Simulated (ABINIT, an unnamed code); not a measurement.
# Excitons of AlP (P6_3mc): kernels and approximations, part 3 of 3

Aim: the absorption spectrum of AlP (P6_3mc) with electron-hole interaction, and what each part of the kernel does.

ABINIT 10.8.3.22 (patched build) and the unnamed code; LDA and many-body steps on it, plane waves. Known limits of the many-body steps: not at the basis limit; coarse k mesh; bindings not settled in the k mesh.

So far. Step 7 (Beyond Tamm-Dancoff): The lowest state lies at 2.730 eV, 0.293 eV under the direct gap. Step 9 (Dielectric constant by perturbation theory): The field response gives a mean ε∞ of 8.44, which the model screening below takes as its input.

### 10. Model screening

This step: ABINIT 10.8.3.22 (patched build); Bethe-Salpeter equation on LDA with a scissors shift, plane waves, norm-conserving pseudopotentials.

run.abi reads:

```
acell 3*1.0 Angstrom
rprim 
  3.863482788917 0.000000000021 0.000000000000
  -1.931741394477 3.345874242275 0.000000000000
  0.000000000000 0.000000000000 6.341443150000
ntypat 2
znucl 13 15
natom 4
typat 1 1 2 2
xred 
  0.333333333333 0.666666666667 0.000069000000
  0.666666666667 0.333333333333 0.500069000000
  0.333333333333 0.666666666667 0.374931000000
  0.666666666667 0.333333333333 0.874931000000
pp_dirpath "pseudos"
pseudos "Al.upf, P.upf"
ecut 18
ngkpt 3 3 2
nshiftk 1
shiftk 0 0 0
kptopt 1
chksymbreak 0
istwfk *1
occopt 1
irdwfk 1
optdriver 99
bs_calctype 1
mbpt_sciss 0.766 eV
bs_loband 3
nband 16
bs_exchange_term 1
bs_coulomb_term 21
bs_coupling 0
bs_algorithm 2
bs_freq_mesh 0 9 0.05 eV
zcut 0.15 eV
ecuteps 3.6
ecutwfn 12
inclvkb 2
mdf_epsinf 8.44
irdden 1
bs_haydock_niter 300
bs_haydock_tol -0.02 0
indata_prefix "in"
outdata_prefix "out"
tmpdata_prefix "tmp"
```

The run is started by

```sh
$ abinit run.abi > log
```

Numbers of over 12 decimals in the logs are rounded to 6 here.

Log:

```text
.Version 10.8.3.22 of ABINIT. v10.8.2 released Aug 2026.

 Symmetries : space group P6_3 m c (#186); Bravais hP (primitive hexag.)
[... echo of the input left out ...]
== DATASET  1 ==================================================================
-   mpi_nproc: 1, omp_nthreads: -1 (-1 if OMP is not activated)

--- !DatasetInfo
iteration_state: {dtset: 1, }
dimensions: {natom: 4, nkpt: 6, mband: 16, nsppol: 1, nspinor: 1, nspden: 1, mpw: 1104, }
cutoff_energies: {ecut:  12.0, pawecutdg:  -1.0, }
[...]
0.0500  12.9427   0.0105  11.1150   0.0062  12.5116   0.0097
   0.1000  12.9479   0.0211  11.1181   0.0124  12.5164   0.0194
[...]
0.4000  13.0539   0.0862  11.1803   0.0503  12.6135   0.0789
   0.4500  13.0844   0.0976  11.1980   0.0568  12.6414   0.0893

== END DATASET(S) ==============================================================
================================================================================

 -outvars: echo values of variables after computation  --------
           etotal      0.0000000000E+00
            nband          16
             nkpt           6
          spgroup         186
 [... the other variables as echoed above ...]

 Calculation completed.
```

This step gave:

```yaml
direct_gap_of_the_transition_levels: 3.023 eV
transitions_in_the_window: 864
coulomb_term_of_one_mesh_cell: 0.4257 eV
```

The ε₂ has structure finer than the step of the table below, so its rows give means over 0.5 eV, whole bins alone (the curve runs from 0 to 9 eV). Peaks (eV: height): BSE 3.50: 36.5, 4.25: 44.4; no electron-hole interaction 4.90: 47.5; Kohn-Sham, no shift 4.15: 47.3.

Mean over the three Cartesian directions of q; broadening 0.15 eV; transition window only. Limits: finite bands, cutoff and mesh; coarse k mesh; exciton not shown settled in the k mesh. ε₂ against photon energy; means over each step:

```
photon energy (eV)    BSE  no electron-hole interaction  Kohn-Sham, no shift
               0.5  0.101                        0.0638                0.110
               1.0  0.223                         0.137                0.246
               1.5  0.403                         0.233                0.451
               2.0  0.729                         0.378                0.851
               2.5   1.53                         0.638                 2.10
               3.0   5.57                          1.25                 11.6
               3.5   27.5                          4.54                 17.7
               4.0   31.4                          15.1                 43.0
               4.5   31.5                          29.4                 26.9
               5.0   13.3                          41.3                 14.4
               5.5   9.43                          16.9                 15.0
               6.0   10.6                          15.9                 10.6
               6.5   8.60                          13.3                 3.80
               7.0   3.22                          6.09                 2.65
               7.5   2.64                          3.16                 1.78
               8.0   1.54                          2.48                 2.24
               8.5   1.78                          1.57                 2.72
```

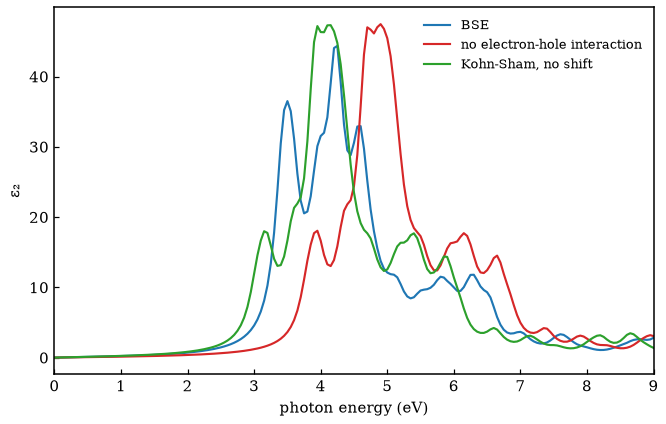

ε₂ against photon energy.

### 11. The runs together

```
                                   run   mesh  transitions  broadening (eV)  direct gap (eV)  lowest state (eV)  binding (eV)  mesh cell's term (eV)  tallest peak (eV)  height
                              excitons  3×3×2          864             0.15            3.023              2.732         0.291                  0.304               3.55    44.5
            triplet (no exchange term)  3×3×2          540             0.15            3.023              2.693         0.330                  0.304                  -       -
                   beyond Tamm-Dancoff  3×3×2          540             0.15            3.023              2.730         0.293                  0.304               3.55    42.9
RPA with local fields (no direct term)  3×3×2          864             0.15            3.023                  -             -                      -               5.00    42.8
                       model screening  3×3×2          864             0.15            3.023                  -             -                  0.426               4.25    44.4
```

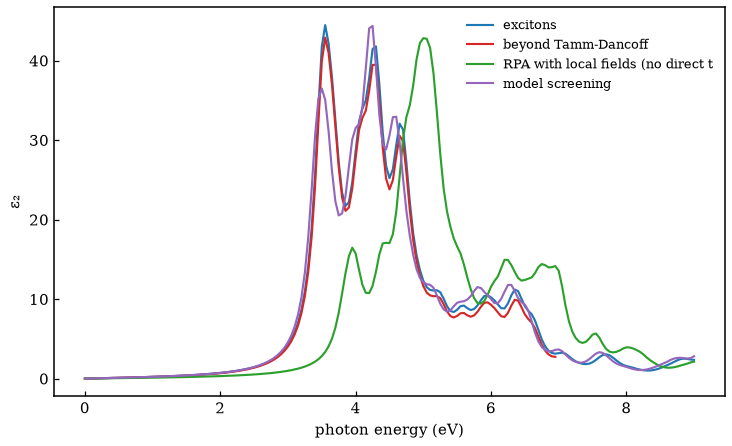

The spectra of the runs.

### 12. Results

| Property | Result |
| --- | --- |
| excitons | lowest state 2.732 eV (not settled in the k mesh) |
| triplet (no exchange term) | lowest state 2.693 eV (not settled in the k mesh) |
| beyond Tamm-Dancoff | lowest state 2.730 eV (not settled in the k mesh) |
| RPA with local fields (no direct term) | tallest peak 5.0 eV |
| model screening | tallest peak 4.2 eV |

On the 3×3×2 mesh the lowest exciton lies at 2.732 eV, 0.291 eV below the direct gap; one cell of the mesh carries a screened Coulomb term of 0.30 eV by a cubic estimate, rough for this lattice, so this binding is not shown settled. That state is dark or weak; the first strong one lies at 3.523 eV. Bindings below are those of the lowest state. The rigid shift leaves the direct gap −0.15 eV from the G0W0 value, so all exciton energies with it are off by about as much; bindings are little touched. Triplet (no exchange term), against «excitons (3×3×2)»: the lowest state moves by −0.039 eV (keys changed: bs_loband, nband, bs_exchange_term and bs_freq_mesh). Triplets are dark. Beyond Tamm-Dancoff, against «excitons (3×3×2)»: the lowest state stays within 0.01 eV (keys changed: bs_loband, nband, bs_coupling and bs_freq_mesh). RPA with local fields (no direct term), against «excitons (3×3×2)»: the tallest peak goes from 3.55 eV to 5.00 eV (keys changed: bs_coulomb_term, bs_algorithm, bs_haydock_niter and bs_haydock_tol). Model screening, against «excitons (3×3×2)»: the tallest peak goes from 3.55 eV to 4.25 eV (keys changed: bs_coulomb_term, bs_algorithm, irdscr, mdf_epsinf, irdden, bs_haydock_niter and bs_haydock_tol). For «beyond Tamm-Dancoff» the program prints the energy to 0.01 eV alone, so further digits and smaller shifts mean nothing. A rigid shift treats all transitions alike. In the G0W0 table the openings from the upper filled bands to the empty bands at the same k run from +0.84 to +1.09 eV (median +0.91), where the shift is +0.77 eV, so peaks stand off by such differences. Lines within a few meV of each other can be one level split by numerical noise, or distinct levels. Screening is static and electronic alone, and only transitions inside the band window count. The 3×3×2 mesh is coarse for this cell, which bears on the long-range parts of exchange and screening.

[Paths, hosts, dates, memory and timing lines, banners, echoed tables and standing remarks are left out of the program output.]

[Logs are printed without paths, hosts, clocks, repeated set-up lines and the standing remarks that a program may print on its own settings, such as how far it seeks lower states.]

[Runs of the session that timed out or met a known fault of the program may be left out.]

[Hosts, paths, dates, database ids (printed as entryN), source tags and the programs' standing remarks are cut or masked in the printed files.]

[G0W0 gaps are taken among the corrected bands and points alone; a level outside them can change the order at an edge.]

[Where the unnamed code stands beside ABINIT at settings called matched, ABINIT's density can come from a denser mesh and the files from another edition; pairs whose starting gaps differed by over 0.03 eV were left out, so agreement reads better than it is.]
